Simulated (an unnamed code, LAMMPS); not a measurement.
# Liquid Zn38Se23S15 at 2640 K (76 atoms): cheaper and dearer calculations compared

One fixed geometry of liquid Zn38Se23S15 at 2640 K (76 atoms) is solved on a ladder of settings. A setting counts as converged where the r.m.s. difference of forces stays under 1 % of the r.m.s. force.

Main program and level: unnamed code; Kohn-Sham DFT, PBE, PAW (set soft_2), plane waves.

## (1) Set-up

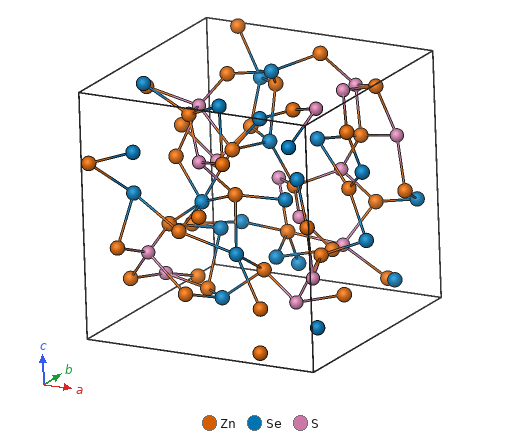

The cell as given, slightly off an axis (zinc orange, selenium blue, sulfur pink). Bonds to atoms that aren't drawn are left out. Some periodic images of atoms are drawn too.

The cell holds 76 atoms: 38 Zn, 23 Se and 15 S. Cell: a = 11.922 Å, b = 11.922 Å, c = 11.922 Å, α = 90.0°, β = 90.0°, γ = 90.0°. 76 atoms (38 Zn, 23 Se, 15 S) placed at random at 4.69 g/cm³, melted at 2640 K for 10 ps at fixed volume with the Stillinger-Weber II-VI potential (Zhou et al., Phys. Rev. B 88, 085309 (2013)). Snapshot at the end of a hold of 5 ps at 2640 K and fixed volume.

Limits known from the start: The network of bonds at the start is that of the classical potential that made the cell, and needn't be the one that DFT or experiment would give. Only the Γ point is sampled in the main run, in a cell whose shortest periodic width is 12 Å.

## (2) The classical run that made the cell

A classical potential supplies the starting structure, since it reaches far longer times than DFT.

This step: classical MD, Stillinger-Weber II-VI potential (Zhou et al., Phys. Rev. B 88, 085309 (2013)) (LAMMPS 22 Jul 2025 - Update 4).

in.lmp

```
# melt-quench of Zn38Se23S15
units metal
atom_style atomic
boundary p p p
region box block 0 11.9218 0 11.9218 0 11.9218
create_box 3 box
mass 1 65.3800   # Zn
mass 2 78.9710   # Se
mass 3 32.0600   # S
create_atoms 1 random 38 259206 NULL overlap 2.03 maxtry 2000
create_atoms 2 random 23 259213 NULL overlap 2.03 maxtry 2000
create_atoms 3 random 15 259220 NULL overlap 2.03 maxtry 2000
pair_style sw
pair_coeff * * CdTeZnSeHgS0.sw Zn Se S
neigh_modify delay 0 every 1 check yes
thermo_style custom step time temp pe press density
thermo_modify norm yes
timestep 0.001
thermo 100
min_style cg
minimize 1e-4 1e-4 200 2000
reset_timestep 0
velocity all create 2640 259207 mom yes dist gaussian
fix lim all nve/limit 0.05
fix lan all langevin 2640 2640 0.1 259208 zero yes
thermo 500
run 1000 post no
unfix lim
unfix lan
thermo 1666
fix md all nvt temp 2640 2640 0.1
run 10000 post no
unfix md
compute msd all msd com yes
thermo 1250
fix md all nvt temp 2640 2640 0.1
run 5000 post no
print "== T2640: mean square displacement over the hold $(c_msd[4]:%.2f) A^2"
unfix md
uncompute msd
write_dump all custom T2640.dump id type xs ys zs modify sort id
```

On the command line:

```sh
$ lmp -in in.lmp -log none -nocite
```

Numbers of over 12 decimals in the logs are rounded to 6 here.

The program printed:

```text
LAMMPS (22 Jul 2025 - Update 4)
Created orthogonal box = (0 0 0) to (11.9218 11.9218 11.9218)
Created 38 atoms
Created 23 atoms
Created 15 atoms
   Step          Time           Temp          PotEng         Press         Density
         0   0              0              0.87228655     613186.15      4.6860124
       100   0.1            0             -2.2801611      16846.774      4.6860124
       128   0.128          0             -2.2982593      16914.251      4.6860124
Minimization stats:
  Stopping criterion = energy tolerance
  Energy initial, next-to-last, final =
[... 14 lines left out ...]
      8330   8.33           2955.0323     -1.9439144      16847.624      4.6860124
[... 2 lines left out ...]
   Step          Time           Temp          PotEng         Press         Density
[... 2 lines left out ...]
     12500   12.5           2700.798      -1.9158078      33332.68       4.6860124
     13750   13.75          2483.0611     -1.9696939      27269.299      4.6860124
     15000   15             2535.8179     -1.9126381      29902.669      4.6860124
     16000   16             2744.4388     -1.9120839      40019.754      4.6860124
== T2640: mean square displacement over the hold 32.84 A^2
```

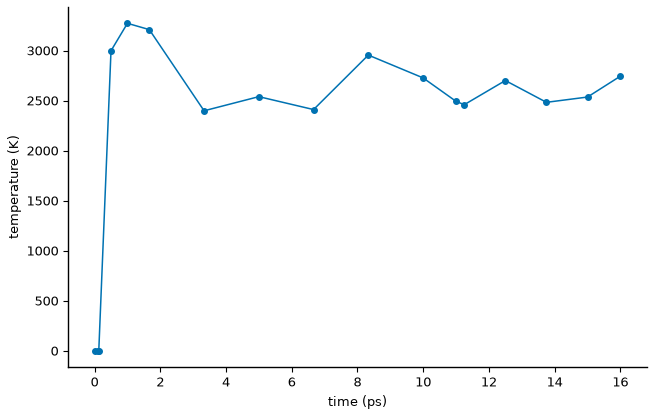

Temperature against time.

## (3) Plane-wave single point

This run is the reference for what follows, at a cutoff of 420 eV.

input.yaml

```yaml
crystal:
  lattice:
    - [11.9218, 0.0, 0.0]
    - [0.0, 11.9218, 0.0]
    - [0.0, 0.0, 11.9218]
  atoms:
    - { symbol: Zn, position: [0.68657, 0.15126, 0.16887] }
    - { symbol: Zn, position: [0.80962, 0.41777, 0.32301] }
    - { symbol: Zn, position: [0.9901, 0.76741, 0.50168] }
    - { symbol: Zn, position: [0.08229, 0.72434, 0.04691] }
    - { symbol: Zn, position: [0.3279, 0.16563, 0.43096] }
    - { symbol: Zn, position: [0.57381, 0.09199, 0.75814] }
    - { symbol: Zn, position: [0.18376, 0.41208, 0.64076] }
    - { symbol: Zn, position: [0.24658, 0.51317, 0.08361] }
    - { symbol: Zn, position: [0.12726, 0.44007, 0.35208] }
    - { symbol: Zn, position: [0.70378, 0.68856, 0.24944] }
    - { symbol: Zn, position: [0.02878, 0.00709, 0.71449] }
    - { symbol: Zn, position: [0.27128, 0.84192, 0.6441] }
    - { symbol: Zn, position: [0.40687, 0.46026, 0.68369] }
    - { symbol: Zn, position: [0.82291, 0.56319, 0.11999] }
    - { symbol: Zn, position: [0.50133, 0.76473, 0.45692] }
    - { symbol: Zn, position: [0.39545, 0.83032, 0.83634] }
    - { symbol: Zn, position: [0.91072, 0.47251, 0.81818] }
    - { symbol: Zn, position: [0.59995, 0.82779, 0.98775] }
    - { symbol: Zn, position: [0.76494, 0.00246, 0.04567] }
    - { symbol: Zn, position: [0.33239, 0.26501, 0.87537] }
    - { symbol: Zn, position: [0.48932, 0.32854, 0.55161] }
    - { symbol: Zn, position: [0.48709, 0.04631, 0.54651] }
    - { symbol: Zn, position: [0.85548, 0.80248, 0.89689] }
    - { symbol: Zn, position: [0.82838, 0.6172, 0.5349] }
    - { symbol: Zn, position: [0.56895, 0.39274, 0.23881] }
    - { symbol: Zn, position: [0.89356, 0.17267, 0.51972] }
    - { symbol: Zn, position: [0.72949, 0.99141, 0.35476] }
    - { symbol: Zn, position: [0.41636, 0.84794, 0.23492] }
    - { symbol: Zn, position: [0.27962, 0.66108, 0.91287] }
    - { symbol: Zn, position: [0.06283, 0.41341, 0.90755] }
    - { symbol: Zn, position: [0.06377, 0.7263, 0.25643] }
    - { symbol: Zn, position: [0.08443, 0.6356, 0.68744] }
    - { symbol: Zn, position: [0.74085, 0.87362, 0.6615] }
    - { symbol: Zn, position: [0.12265, 0.04418, 0.37297] }
    - { symbol: Zn, position: [0.72031, 0.39467, 0.90689] }
    - { symbol: Zn, position: [0.14534, 0.98784, 0.98884] }
    - { symbol: Zn, position: [0.32237, 0.20937, 0.16212] }
    - { symbol: Zn, position: [0.00614, 0.33828, 0.14466] }
    - { symbol: Se, position: [0.56357, 0.19314, 0.36122] }
    - { symbol: Se, position: [0.43935, 0.69302, 0.6509] }
    - { symbol: Se, position: [0.94431, 0.53644, 0.3645] }
    - { symbol: Se, position: [0.68197, 0.6409, 0.7094] }
    - { symbol: Se, position: [0.54201, 0.44539, 0.83147] }
    - { symbol: Se, position: [0.23156, 0.99942, 0.78898] }
    - { symbol: Se, position: [0.47095, 0.65894, 0.19611] }
    - { symbol: Se, position: [0.16885, 0.20692, 0.9965] }
    - { symbol: Se, position: [0.18426, 0.89776, 0.22896] }
    - { symbol: Se, position: [0.66421, 0.41037, 0.52974] }
    - { symbol: Se, position: [0.48781, 0.64052, 0.95693] }
    - { symbol: Se, position: [0.13855, 0.15573, 0.56407] }
    - { symbol: Se, position: [0.87494, 0.08288, 0.86944] }
    - { symbol: Se, position: [0.39243, 0.96505, 0.06717] }
    - { symbol: Se, position: [0.30435, 0.39114, 0.47917] }
    - { symbol: Se, position: [0.89888, 0.82376, 0.11152] }
    - { symbol: Se, position: [0.81047, 0.25164, 0.67932] }
    - { symbol: Se, position: [0.52044, 0.17327, 0.96168] }
    - { symbol: Se, position: [0.39273, 0.36901, 0.10913] }
    - { symbol: Se, position: [0.98497, 0.0693, 0.15779] }
    - { symbol: Se, position: [0.95736, 0.50047, 0.65386] }
    - { symbol: Se, position: [0.25592, 0.61252, 0.29887] }
    - { symbol: Se, position: [0.94095, 0.94352, 0.40859] }
    - { symbol: S, position: [0.26563, 0.45967, 0.84298] }
    - { symbol: S, position: [0.70336, 0.39952, 0.12231] }
    - { symbol: S, position: [0.61979, 0.59027, 0.39984] }
    - { symbol: S, position: [0.13933, 0.25032, 0.29493] }
    - { symbol: S, position: [0.04469, 0.54475, 0.10882] }
    - { symbol: S, position: [0.62775, 0.90365, 0.19288] }
    - { symbol: S, position: [0.89683, 0.26678, 0.97394] }
    - { symbol: S, position: [0.8873, 0.21496, 0.30075] }
    - { symbol: S, position: [0.34032, 0.92495, 0.41963] }
    - { symbol: S, position: [0.93271, 0.81854, 0.70323] }
    - { symbol: S, position: [0.4002, 0.21278, 0.70644] }
    - { symbol: S, position: [0.68518, 0.94309, 0.83674] }
    - { symbol: S, position: [0.62629, 0.91193, 0.49647] }
    - { symbol: S, position: [0.18825, 0.71984, 0.53063] }
    - { symbol: S, position: [0.81184, 0.6256, 0.92833] }
kpoints:
  mp_grid: { grid: [1, 1, 1] }
hamiltonian:
  xc: pbe
scf:
  occupations: { method: fermi_dirac, width: 0.05 }
output:
  forces: true
  stress: true
  populations: true
  dos:
    method: { smearing: { sigma: 0.15 } }
    de: 0.1
    projected: { site_lists: { S: [S], Se: [Se], Zn: [Zn] } }
  eigenvalues: true
  write_density: true
  write_potential: true
  volumetric_format: npy
```

On the command line:

```sh
$ dft run input.yaml --threads 4 --pin off --max-ram 15872MiB --backend cpu --events-out ev --progress --plain --runs-dir out
```

The program printed:

```text
Engine: dft, aarch64-unknown-linux-gnu
Pseudopotentials: kind: paw
Pseudopotential: Zn, paw, valence charge 12, recommended cutoff 420 eV (normal), Zn.paw
Pseudopotential: Se, paw, valence charge 16, recommended cutoff 420 eV (normal), Se.paw
Pseudopotential: S, paw, valence charge 6, recommended cutoff 420 eV (normal), S.paw
[... 5 lines on functional and potentials left out ...]
Crystal: 76 atoms, lattice volume = 1694.437 Å³
Basis set: ecut = 420 eV, 33059 PW (Γ), exchange–correlation on 160×160×160 points (8 copies of the dense FFT grid, shifted against one another)
Bands: 549, of which v1, the nominal top of the filled ones, is band 457 counted from 1 (456 counted from 0)
Symmetry: 1 space group operations
Space group: P1 (ITA 1), of the structure as read, at distance tolerance 1.2e-4 Å
k-points: 1
[... 7 lines on functional and potentials left out ...]
Initial density: superposition of atomic densities (neutral atoms: chi_scale 0, normalization atom), corrected by the library's trained network
Initial wavefunctions: pseudopotential atomic-orbital guess
Functional: x = pbe(κ = 0.804, μ = 0.219515), c = pbe(β = 0.066725)
SCF iter   1: F=—  HF=-265443.082609 eV  |F-HF|=—  |Δ(HF+E_count)|=         —  Δρ=3.99e-3  dr2=8.14e-1  ethr=1.77e-3  ⟨swp⟩=6.0  Hψ=2194  notcnv=0  defer=11
preconditioner: auto → LDOS  [metal: Δε(μ)=0.105 eV  Ē_g=9.687 eV  σ=0.050 eV  W_gap=0.48  n_scr=436 (ndim 8)  ℏωp=23.6 eV  f_vac=0.048  D(μ)=30.94/eV (n_scr^D=170)  β→1.0]
SCF iter   2: F=—  HF=-265443.006488 eV  |F-HF|=—  |Δ(HF+E_count)|=   7.61e-2  Δρ=2.17e-3  dr2=1.67e-1  ethr=8.90e-5  ⟨swp⟩=2.0  Hψ=968  notcnv=0  defer=64
SCF iter   3: F=—  HF=-265442.981527 eV  |F-HF|=—  |Δ(HF+E_count)|=   2.50e-2  Δρ=9.22e-4  dr2=3.01e-2  ethr=1.83e-5  ⟨swp⟩=2.0  Hψ=854  notcnv=0  defer=64
SCF iter   4: F=—  HF=-265442.976791 eV  |F-HF|=—  |Δ(HF+E_count)|=   4.74e-3  Δρ=5.20e-4  dr2=5.53e-3  ethr=3.29e-6  ⟨swp⟩=2.0  Hψ=789  notcnv=0  defer=64
SCF iter   5: F=—  HF=-265442.975556 eV  |F-HF|=—  |Δ(HF+E_count)|=   1.23e-3  Δρ=1.84e-4  dr2=1.21e-3  ethr=6.05e-7  ⟨swp⟩=2.0  Hψ=789  notcnv=0  defer=64
SCF iter   6: F=—  HF=-265442.975418 eV  |F-HF|=—  |Δ(HF+E_count)|=   1.38e-4  Δρ=8.43e-5  dr2=3.07e-4  ethr=1.32e-7  ⟨swp⟩=2.0  Hψ=787  notcnv=0  defer=64
SCF iter   7: F=—  HF=-265442.975386 eV  |F-HF|=—  |Δ(HF+E_count)|=   3.17e-5  Δρ=4.75e-5  dr2=7.62e-5  ethr=3.36e-8  ⟨swp⟩=2.0  Hψ=790  notcnv=0  defer=64
SCF iter   8: F=—  HF=-265442.975520 eV  |F-HF|=—  |Δ(HF+E_count)|=   1.34e-4  Δρ=2.45e-5  dr2=1.96e-5  ethr=8.34e-9  ⟨swp⟩=2.0  Hψ=852  notcnv=0  defer=64
SCF iter   9: F=—  HF=-265442.975517 eV  |F-HF|=—  |Δ(HF+E_count)|=   2.36e-6  Δρ=1.09e-5  dr2=4.68e-6  ethr=2.15e-9  ⟨swp⟩=2.0  Hψ=790  notcnv=0  defer=64
SCF iter  10: F=—  HF=-265442.975517 eV  |F-HF|=—  |Δ(HF+E_count)|=   3.23e-7  Δρ=5.51e-6  dr2=1.02e-6  ethr=5.12e-10  ⟨swp⟩=2.0  Hψ=795  notcnv=0  defer=64
SCF iter  11: F=—  HF=-265442.975517 eV  |F-HF|=—  |Δ(HF+E_count)|=   7.99e-8  Δρ=3.16e-6  dr2=2.64e-7  ethr=1.12e-10  ⟨swp⟩=2.0  Hψ=787  notcnv=0  defer=64
SCF iter  12: F=-265442.975517 eV  HF=-265442.975517 eV  |F-HF|=4.73e-8  |Δ(HF+E_count)|=   2.72e-8  Δρ=1.39e-6  dr2=6.52e-8  ethr=1.09e-11  ⟨swp⟩=13.0  Hψ=3862  notcnv=0
SCF 1 converged in 12 iterations: F = -265442.975517 eV  dr2 = 6.52e-8
  greatest PAW one-centre occupation: 1.000 electrons in one spin orbital (limit 2), on the Se atom at site 58 (counted from 0), in its partial waves of l = 2
SCF converged after 12 iterations
Free energy (F): -265442.975517 eV
Harris-Foulkes:  -265442.975517 eV  (|F-HF|=4.73e-8)
Internal energy: -265442.680424 eV  (E = F + TS)
E sigma→0 (E₀):  -265442.827970 eV
Entropy (-TS):   -0.295093 eV (-3.883 meV/atom)
Fermi energy:    6.944603 eV
--- Per-component energies (eV) ---
  E_band       = -9024.863785
  E_kinetic    = 9218.477921
  E_local      = -134016.826850  (includes V_loc(G=0)·N_el)
  E_nonlocal   = 10092.015244
  E_hartree    = 60657.814185
  E_xc         = -9004.958109
  E_vxc        = -5459.675419  (∫ρ·V_xc dr)
  E_paw        = -122450.039262  (= ΣΔE_a)
  E_vpaw       = -10174.458097  (= ΣTr[D̂ρ^β])
  E_aug_tail   = -0.027361  (compensation charges beyond the density's cutoff)
  E_ewald      = -79939.136190
  E_smearing   = -0.295093  (= −TS)
  E_closure    = -0.000000  (closes the sum)
  Σ components = -265442.975517   (vs F -265442.975517, Δ=0.00e0)
--- Forces (eV/Å), atoms counted from 1 ---
  atom   1  Zn    -0.09733732     0.38484576     0.12485133
  atom   2  Zn    -1.64263910    -2.25983338    -0.49599038
  atom   3  Zn     0.23798461     0.18046823     0.10982428
  atom   4  Zn     0.62793125     0.67568723    -1.31618031
  atom   5  Zn     0.00865410     0.05097245     0.08842999
  atom   6  Zn    -0.49629137     0.87034987     0.66849656
  atom   7  Zn    -0.49359075    -0.28188805     0.38130272
  atom   8  Zn     0.08284662     0.24599164     0.95518496
  atom   9  Zn     0.70752315     0.21731685    -0.26191170
  atom  10  Zn    -0.44199615     0.25477272    -0.61349457
  atom  11  Zn     0.27443983    -0.03606803     0.06251568
  atom  12  Zn     0.07154841     0.46868100     0.36078412
  atom  13  Zn    -0.23498295     1.01297482    -0.02197229
  atom  14  Zn    -0.01008207     0.58494774    -0.15068386
[...]
atom  75  S     -1.61339924    -0.61939164     0.72382199
  atom  76  S     -0.43441923    -1.71946793    -0.22800415
  max |Σ_I F_I| component: 4.26e-5 eV/Å
--- Stress (GPa, compression-positive) ---
       -0.911097       1.705001       0.436649
        1.705001      -1.481561      -0.593702
        0.436649      -0.593702      -0.905192
  P = ⅓ Tr σ = -1.0993 GPa (-10.993 kbar)
--- Band table (eV) ---
  k-point 0: bands = ["-41.5319", "-41.5128", "-41.4914", "-41.4259", [... 533 levels ...], "12.3057", "12.3479", "12.4512", "12.4735", "12.5578", "12.6122", "12.6541", "12.7068", "12.7289", "12.8000", "12.8353", "12.8719"]
--- Löwdin populations: 76 sites ---
  site symbol       q [e]
     0     Zn     11.2123
     1     Zn     10.9054
     2     Zn     11.0301
[...]
75      S      6.9512
  spilling = 0.009718 (of n_electrons = 914.000000)
```

Elapsed: 52 s, on 4 threads of Arm Neoverse V1, shared host; peak memory 2.6 GiB.

The run gave:

| Property | Result |
| --- | --- |
| free energy | -265442.9755 eV |
| free energy per atom | -3492.6707 eV/atom |
| SCF cycles | 12 |
| pressure | -1.099 GPa |
| r.m.s. force component | 0.8198 eV/Å |
| longest force | 4.608 eV/Å |
| Fermi energy | 6.945 eV |
| levels partly filled by over 2 per cent | 7 |
| spilling of the projection | 0.009718 |

The r.m.s. force component of 0.82 eV/Å and the pressure of -1.1 GPa set the scale for the differences below.

## (4) K-mesh 2×2×2

Large cells are often run on few k-points; this run checks whether the reference had enough.

input.yaml, as its differences from that of step 3:

```diff
@@ -8,3 +8,3 @@
 kpoints:
-  mp_grid: { grid: [1, 1, 1] }
+  mp_grid: { grid: [2, 2, 2] }
 hamiltonian:
@@ -22,4 +22 @@
   eigenvalues: true
-  write_density: true
-  write_potential: true
-  volumetric_format: npy
```

The program printed:

```text
[...]
Crystal: 76 atoms, lattice volume = 1694.437 Å³
Basis set: ecut = 420 eV, 33059 PW (Γ), exchange–correlation on 160×160×160 points (8 copies of the dense FFT grid, shifted against one another)
Bands: 549, of which v1, the nominal top of the filled ones, is band 457 counted from 1 (456 counted from 0)
Symmetry: 1 space group operations
[...]
k-points: 8
[...]
SCF iter   1: F=—  HF=-265443.408321 eV  |F-HF|=—  |Δ(HF+E_count)|=         —  Δρ=3.52e-3  dr2=9.13e-1  ethr=1.77e-3  ⟨swp⟩=6.0  Hψ=17566  notcnv=0  defer=104
[...]
SCF iter  10: F=—  HF=-265443.319526 eV  |F-HF|=—  |Δ(HF+E_count)|=   1.38e-7  Δρ=3.05e-6  dr2=3.69e-7  ethr=2.25e-10  ⟨swp⟩=2.0  Hψ=6153  notcnv=0  defer=525
SCF iter  11: F=-265443.319526 eV  HF=-265443.319526 eV  |F-HF|=7.05e-8  |Δ(HF+E_count)|=   2.72e-8  Δρ=1.73e-6  dr2=8.03e-8  ethr=1.09e-11  ⟨swp⟩=10.0  Hψ=19884  notcnv=0
SCF 1 converged in 11 iterations: F = -265443.319526 eV  dr2 = 8.03e-8
[...]
SCF converged after 11 iterations
Free energy (F): -265443.319526 eV
[...]
Internal energy: -265443.054595 eV  (E = F + TS)
E sigma→0 (E₀):  -265443.187061 eV
Entropy (-TS):   -0.264931 eV (-3.486 meV/atom)
Fermi energy:    6.972341 eV
[...]
Σ components = -265443.319526   (vs F -265443.319526, Δ=0.00e0)
--- Forces (eV/Å), atoms counted from 1 ---
  atom   1  Zn    -0.09152602     0.42606685     0.03742736
  atom   2  Zn    -1.68372070    -2.36129914    -0.47281068
  atom   3  Zn     0.36712543     0.33025162     0.09597745
  atom   4  Zn     0.60353868     0.69569020    -1.19542457
[...]
atom  76  S     -0.32507390    -1.72627004    -0.21284277
  max |Σ_I F_I| component: 5.95e-5 eV/Å
--- Stress (GPa, compression-positive) ---
       -1.234761       1.593150       0.563349
        1.593150      -1.549965      -0.494853
        0.563349      -0.494853      -1.030950
  P = ⅓ Tr σ = -1.2719 GPa (-12.719 kbar)
--- Band table (eV; the first three rows and the last of 8) ---
[...]
--- Löwdin populations: 76 sites ---
  site symbol       q [e]
     0     Zn     11.2026
     1     Zn     10.8968
     2     Zn     11.0150
[...]
75      S      6.9460
  spilling = 0.009759 (of n_electrons = 914.000000)
```

It took 8.1 min on 4 threads; peak memory 11 GiB; 32 min of CPU time.

The program notes that it cut back its work space to fit the memory limit.

Forces differ from the reference by 97 meV/Å r.m.s., 12 % of their size, far over a tolerance of 1 %; the energy by -4.5 meV/atom and the pressure by -0.17 GPa. It took 8.1 min and 11 cycles; the reference's time can't be set against it, since the two runs asked for unlike analyses. This is the tighter run, so the reference isn't converged in this setting (nor is this run shown to be).

(Part 1 of 3 ends here.)

[Logs are printed without paths, hosts, clocks, repeated set-up lines and the standing remarks that a program may print on its own settings, such as how far it seeks lower states.]

[Hosts, paths, dates, database ids (printed as entryN), source tags and the programs' standing remarks are cut or masked in the printed files.]
